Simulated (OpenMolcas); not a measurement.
# Pb: multiconfigurational calculation

- system: Pb.
- method: state-averaged CASSCF, active space 2 electrons in the shell 6p, basis ANO-R1, X2C scalar Hamiltonian, spin-orbit coupling by RASSI with atomic mean-field integrals (OpenMolcas)

## Input
```
&GATEWAY
Coord
1

Pb 0.0 0.0 0.0
Basis=ANO-R1
Group=XYZ
NoMove
AngMom=0.0 0.0 0.0
AMFI
&SEWARD
&RASSCF
FileOrb=start.orb
Symmetry=1
Spin=3
nActEl=2 0 0
Inactive=21 19
Ras2=0 3
CIRoot=3 3 1
SDav=3
CIMx=300
Iter=120 100
PrWF=0.3
OrbListing=Nothing
MaxOrb=0
Atom
>>> COPY $Project.JobIph JOB001
&RASSCF
FileOrb=start.orb
Symmetry=1
Spin=1
nActEl=2 0 0
Inactive=21 19
Ras2=0 3
CIRoot=6 6 1
SDav=6
CIMx=300
Iter=120 100
PrWF=0.3
OrbListing=Nothing
MaxOrb=0
Atom
>>> COPY $Project.JobIph JOB002
&RASSI
NrOfJobIphs=2 3 6
1 2 3
1 2 3 4 5 6
IphNames
JOB001
JOB002
EJob
SpinOrbit
DIPRint=1.0
SOCoupling=1000.0
Subsets=2
MEES
Property=10
'ANGMOM' 1 'ANGMOM' 2 'ANGMOM' 3 'MLTPL  1' 1 'MLTPL  1' 2 'MLTPL  1' 3
'AMFI' 1 'AMFI' 2 'AMFI' 3 'MLTPL  2' 6
SOProperty=3
'ANGMOM' 1 'ANGMOM' 2 'ANGMOM' 3
```

The file start.orb holds starting orbitals from an earlier step. A driver script formed the levels outside the program, from RASSI's spin-orbit matrix and the active-space energies, averaged over the components of each term or state.

Command:
```bash
OMP_NUM_THREADS=1 MOLCAS_MEM=2252 MOLCAS_PROJECT=a pymolcas a.inp > a.log  # once for each step of the input, in one work folder
```

## Output (extracts)
```
--- SEWARD ---
Basis set label: PB.ANO-R...7S6P4D2F.

      Electronic valence basis set:
      ------------------
      Associated Effective Charge  82.000000 au
      Associated Actual Charge     82.000000 au
      Nuclear Model: Finite nucleus - Gaussian distribution
        Gaussian exponent, Xi/bohr**(-2):  1.37688E+08

      Shell  nPrim  nBasis  Cartesian Spherical Contaminant
         s      25       7        X
         p      22       6        X
         d      15       4                 X
         f       9       2                 X
                  Relativistic X2C integrals
                  Atomic mean-field integrals
--- RASSCF ---
Wave function specifications:
      -----------------------------

      Number of closed shell electrons          80
      Number of electrons in active shells       2
      Max number of holes in RAS1 space          0
      Max nr of electrons in RAS3 space          0
      Number of inactive orbitals               40
      Number of active orbitals                  3
      Number of secondary orbitals              16
      Spin quantum number                      1.0
      State symmetry                             1
Orbital specifications:
      -----------------------

      Symmetry species                           1   2
                                                ag  au
      Frozen orbitals                            0   0
      Inactive orbitals                         21  19
      Active orbitals                            0   3
      RAS1 orbitals                              0   0
      RAS2 orbitals                              0   3
      RAS3 orbitals                              0   0
      Secondary orbitals                         6  10
      Deleted orbitals                           0   0
      Number of basis functions                 27  32
      Number of CSFs                             3
      Number of root(s) required                 3
      Iter CI   SX   CI       RASSCF       Energy    max ROT     max BLB   max BLB  Level Ln srch  Step   QN
          iter iter root      energy       change     param      element    value   shift minimum  type update
 Nr of preliminary CI iterations:   1
      Total energies have been shifted. Add               -20000.00 au
        1   1    6    0  -880.14069388    0.00E+00   5.03E-02   21  22 1 -3.10E-02*  0.00   0.00    SX    NO
        2   1    7    0  -880.14493090   -4.24E-03* -5.33E-03   16  23 1  2.09E-02*  0.00   0.00    SX    NO
        3   1    7    0  -880.14532073   -3.90E-04*  4.07E-03   17  24 1 -8.79E-03*  0.00   0.00    SX    NO
        4   1    5    0  -880.14541346   -9.27E-05*  1.89E-03   18  25 1  4.86E-03*  0.00   0.00    SX    NO
        5   1    5    0  -880.14543789   -2.44E-05*  6.53E-04   18  25 1 -2.44E-03*  0.00   0.66    QN   YES
        6   1    3    0  -880.14544676   -8.87E-06*  3.46E-05   21  22 1 -4.45E-05   0.00   1.00    QN   YES
        7   1    2    0  -880.14544676   -2.02E-09   1.19E-05   21  22 1 -1.12E-05   0.00   1.33    QN   YES
      Convergence after  7 iterations
        8   1    2    0  -880.14544676   -1.67E-10   1.19E-05    1  22 1  4.04E-06   0.00   1.33    QN   YES
      Natural orbitals and occupation numbers for root  1
      sym 2:   1.000000   1.000000   0.000000
      Natural orbitals and occupation numbers for root  2
      sym 2:   1.000000   0.000000   1.000000
      Natural orbitals and occupation numbers for root  3
      sym 2:   0.000000   1.000000   1.000000
::    RASSCF root number  1 Total energy: -20880.14544676
::    RASSCF root number  2 Total energy: -20880.14544676
::    RASSCF root number  3 Total energy: -20880.14544676
--- RASSCF ---
Wave function specifications:
      -----------------------------

      Number of closed shell electrons          80
      Number of electrons in active shells       2
      Max number of holes in RAS1 space          0
      Max nr of electrons in RAS3 space          0
      Number of inactive orbitals               40
      Number of active orbitals                  3
      Number of secondary orbitals              16
      Spin quantum number                      0.0
      State symmetry                             1
Orbital specifications:
      -----------------------

      Symmetry species                           1   2
                                                ag  au
      Frozen orbitals                            0   0
      Inactive orbitals                         21  19
      Active orbitals                            0   3
      RAS1 orbitals                              0   0
      RAS2 orbitals                              0   3
      RAS3 orbitals                              0   0
      Secondary orbitals                         6  10
      Deleted orbitals                           0   0
      Number of basis functions                 27  32
      Number of CSFs                             6
      Number of root(s) required                 6
      Iter CI   SX   CI       RASSCF       Energy    max ROT     max BLB   max BLB  Level Ln srch  Step   QN
          iter iter root      energy       change     param      element    value   shift minimum  type update
 Nr of preliminary CI iterations:   1
      Total energies have been shifted. Add               -20000.00 au
        1   1    4    0  -880.10095748    0.00E+00  -8.75E-03   20  23 2 -4.16E-03*  0.00   0.00    SX    NO
        2   1    3    0  -880.10107155   -1.14E-04* -6.18E-04   20  26 1  1.86E-03*  0.00   0.00    SX    NO
        3   1    3    0  -880.10107498   -3.43E-06*  3.91E-04   18  23 2  6.56E-04*  0.00   0.00    SX    NO
        4   1    3    0  -880.10107553   -5.47E-07*  1.33E-04   20  26 1  3.63E-04*  0.00   0.00    SX    NO
        5   1    3    0  -880.10107567   -1.37E-07*  5.21E-05   20  26 1 -1.83E-04*  0.00   0.66    QN   YES
        6   1    2    0  -880.10107572   -4.99E-08* -3.30E-06   21  22 1  4.18E-06   0.00   1.00    QN   YES
        7   1    2    0  -880.10107572   -2.91E-11  -1.18E-06   21  22 1  1.12E-06   0.00   1.11    QN   YES
      Convergence after  7 iterations
        8   1    2    0  -880.10107572    1.09E-11  -1.18E-06   18  23 2 -3.05E-08   0.00   1.11    QN   YES
      Natural orbitals and occupation numbers for root  1
      sym 2:   1.000023   0.999977   0.000000
      Natural orbitals and occupation numbers for root  2
      sym 2:   1.028372   0.000829   0.970799
      Natural orbitals and occupation numbers for root  3
      sym 2:   0.999733   1.000267   0.000000
::    RASSCF root number  1 Total energy: -20880.10992685
::    RASSCF root number  2 Total energy: -20880.10992685
::    RASSCF root number  3 Total energy: -20880.10992685
::    RASSCF root number  4 Total energy: -20880.10992685
::    RASSCF root number  5 Total energy: -20880.10992685
::    RASSCF root number  6 Total energy: -20880.05682003
--- RASSI ---
SPIN-FREE ENERGIES:
  (Shifted by EMIN (a.u.) =     -20880.1454467576)

 SF State       Relative EMIN(au)   Rel lowest level(eV)    D:o, cm**(-1)      L_eff

     1             0.0000000000        0.0000000000              0.0000         1.0
     2             0.0000000000        0.0000000000              0.0000         1.0
     3             0.0000000000        0.0000000000              0.0000         1.0
     4             0.0355199045        0.9665458419           7795.7180         2.0
     5             0.0355199045        0.9665458419           7795.7180         2.0
     6             0.0355199045        0.9665458419           7795.7180         2.0
     7             0.0355199045        0.9665458419           7795.7180         2.0
     8             0.0355199045        0.9665458419           7795.7180         2.0
     9             0.0886267255        2.4116560580          19451.3179         0.0
     Dipole printing threshold changed to   1.00000000E+00
Eigenvalues of complex Hamiltonian:
   -----------------------------------
  (Shifted by EMIN (a.u.) =     -20880.1454467576)

 SO State       Relative EMIN(au)   Rel lowest level(eV)    D:o, cm**(-1)     J-value

     1            -0.0410391083        0.0000000000              0.0000         0.0
     2            -0.0143707944        0.7256817921           5853.0184         0.9
     3            -0.0143707944        0.7256817921           5853.0184         0.7
     4            -0.0143707944        0.7256817921           5853.0184         0.7
     5             0.0023519157        1.1807299150           9523.2290         1.2
     6             0.0023519157        1.1807299150           9523.2290         1.8
     7             0.0023519157        1.1807299150           9523.2290         1.2
     8             0.0023519157        1.1807299150           9523.2290         1.7
     9             0.0023519157        1.1807299150           9523.2290         1.8
    10             0.0475387832        2.4103272198          19440.6001         1.6
    11             0.0475387832        2.4103272198          19440.6001         1.8
    12             0.0475387832        2.4103272198          19440.6001         1.3
    13             0.0475387832        2.4103272198          19440.6001         1.8
    14             0.0475387832        2.4103272198          19440.6001         1.3
    15             0.1009242451        3.8630196422          31157.3547         0.0
Weights of the five most important spin-orbit-free states for each spin-orbit state.

 SO State  Total energy (au)           Spin-free states, spin, and weights
 -------------------------------------------------------------------------------------------------------
    1        -0.041039       1 1.0  0.3045    3 1.0  0.3045    2 1.0  0.3045    9 0.0  0.0866    7 0.0  0.0000
    2        -0.014371       2 1.0  0.4924    3 1.0  0.4709    1 1.0  0.0367    9 0.0  0.0000    4 0.0  0.0000
    3        -0.014371       1 1.0  0.4853    3 1.0  0.4702    2 1.0  0.0444    7 0.0  0.0000    4 0.0  0.0000
    4        -0.014371       1 1.0  0.4779    2 1.0  0.4632    3 1.0  0.0589    6 0.0  0.0000    5 0.0  0.0000
    5         0.002352       3 1.0  0.4280    2 1.0  0.1676    1 1.0  0.1385    6 0.0  0.0866    8 0.0  0.0791
    6         0.002352       3 1.0  0.3662    1 1.0  0.2817    7 0.0  0.1718    2 1.0  0.0861    4 0.0  0.0680
    7         0.002352       3 1.0  0.4227    2 1.0  0.2081    1 1.0  0.1031    6 0.0  0.0998    5 0.0  0.0693
    8         0.002352       2 1.0  0.3919    1 1.0  0.3381    4 0.0  0.1245    7 0.0  0.0877    8 0.0  0.0332
    9         0.002352       2 1.0  0.3697    1 1.0  0.3620    5 0.0  0.1174    6 0.0  0.0711    8 0.0  0.0698
   10         0.047539       8 0.0  0.7308    1 1.0  0.1355    3 1.0  0.1017    2 1.0  0.0288    5 0.0  0.0020
   11         0.047539       7 0.0  0.7312    1 1.0  0.1223    3 1.0  0.0913    2 1.0  0.0524    6 0.0  0.0016
   12         0.047539       6 0.0  0.7304    2 1.0  0.1204    3 1.0  0.0961    1 1.0  0.0495    7 0.0  0.0017
```

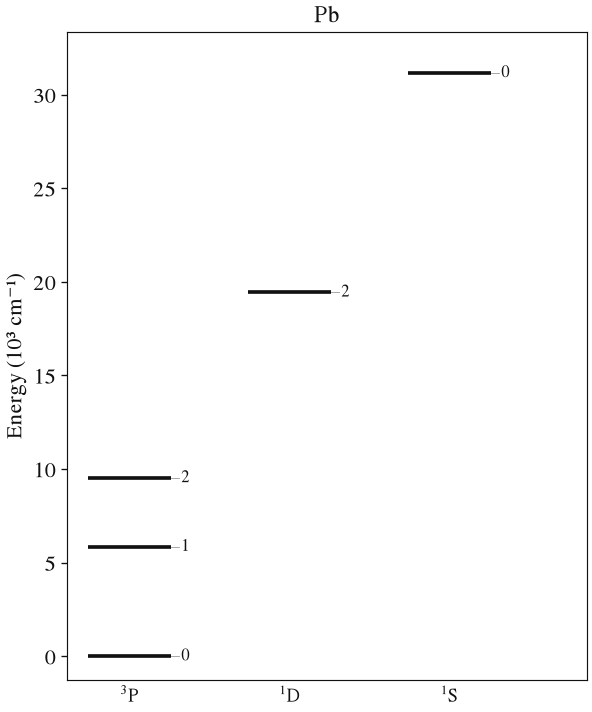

Level diagram of neutral lead. The lowest level is 6p² ³P₀. The first excited level, 6p² ³P₁, lies at 5,850 cm⁻¹. The ground term spreads over 9,520 cm⁻¹ in the order J = 0, 1, 2, a normal multiplet. All levels drawn have even parity, so no electric dipole line joins them. The leading LS term holds 86 % of a level on average, 91 % of the ground level. Spin-orbit coupling puts the ground level 9,010 cm⁻¹ below the lowest spin-free term.

```tsv
Configuration	Level	E (cm⁻¹)	Landé g
6p²	³P₀	0	–
6p²	³P₁	5,853	1.501
6p²	³P₂	9,523	1.368
6p²	¹D₂	19,440	1.133
6p²	¹S₀	31,160	–
```

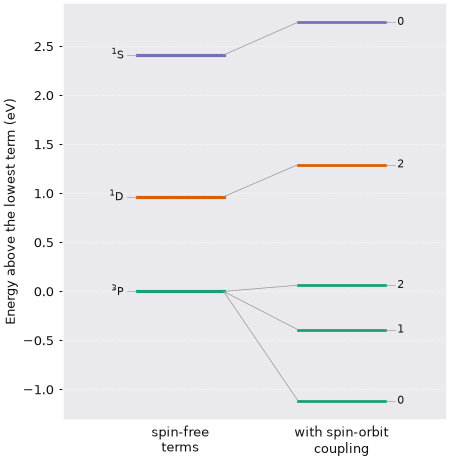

Terms of the Pb atom without and with spin-orbit coupling; numbers at the right are J. ³P (at 0) splits over 1.18 eV into J = 0, 1, 2 from the bottom up (normal); ¹D (at 0.967 eV) gives the one level J = 2; ¹S (at 2.41 eV) gives the one level J = 0. The ground level lies 1.12 eV below the lowest term.

## Summary

- outcome: converged
- lowest level: 6p² ³P₀
- first excited level: 6p² ³P₁, 5,853 cm⁻¹
- energy of the lowest spin-free term: −20880.14545 hartree
- energy of the lowest spin-orbit level: −20880.18649 hartree
- largest spread among components of a term: 0.0 cm⁻¹
- hardware: 1 thread of AMD EPYC (Zen 3), 192 GiB of memory available, shared host
- wall time: 4.1 s

## Notes

Without dynamic correlation the splittings between terms come out too large, often by 20 to 50 %. To bear in mind: spin-orbit splittings of 6p ions too small; only configurations of the active space are included.
